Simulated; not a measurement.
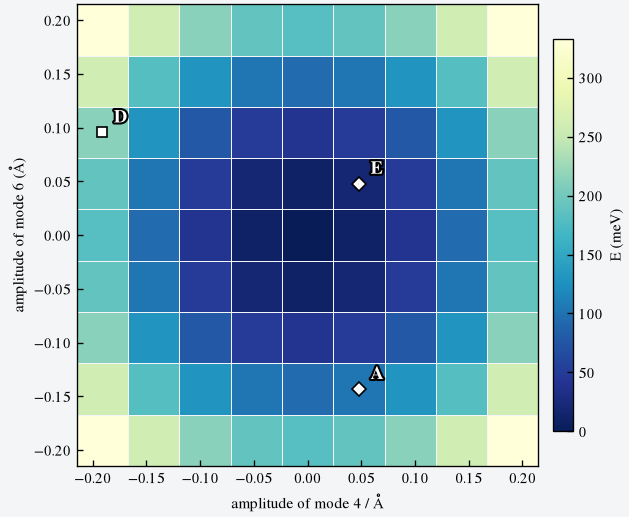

BaTe (Fm-3m, No. 225; 2 atoms in the cell). The energy is mapped over two normal modes frozen in (zone-centre modes of the 2-atom cell of this scan). Coordinates scanned: (1) amplitude of mode 4 (95 cm⁻¹), largest displacement; (2) amplitude of mode 6 (95 cm⁻¹), largest displacement. Nothing is relaxed (the cell and all other modes fixed). Grid: 9 × 9 points; 15 points were computed and 66 follow by symmetry. Points are written as (first, second). Energies are in meV per cell, from the lowest grid point. Theory: DFT PBEsol, scalar-relativistic, plane waves, PAW. Settings: cutoff 420 eV, k-mesh 8×8×8, gaussian smearing 0.05 eV, no spin polarisation.

Drawn: one coloured cell a grid point, lettered points.

Question: Is E the lowest point of the computed grid?

Answer: No. E lies 19 meV above the lowest grid point, which is at (0.000 Å, 0.000 Å).

Question: Rank the lettered points by energy, lowest first.

Answer: E (19 meV), A (103 meV), D (214 meV).

Question: What kind of point is each of A, E: minimum, saddle, maximum or slope?

Answer: A: on a slope; E: on a slope. (In these two coordinates alone; a stationary point may lie a little off the grid point.)

Timing: the run behind this (2 atoms in its input) took 7.4 min on one thread of Arm Neoverse N1. Launch command: `dft run input.yaml --threads 1 --pin off --max-ram 2048MiB --backend cpu --events-out ev --progress --plain --runs-dir out`. The host was shared with other jobs. The program was a development build.
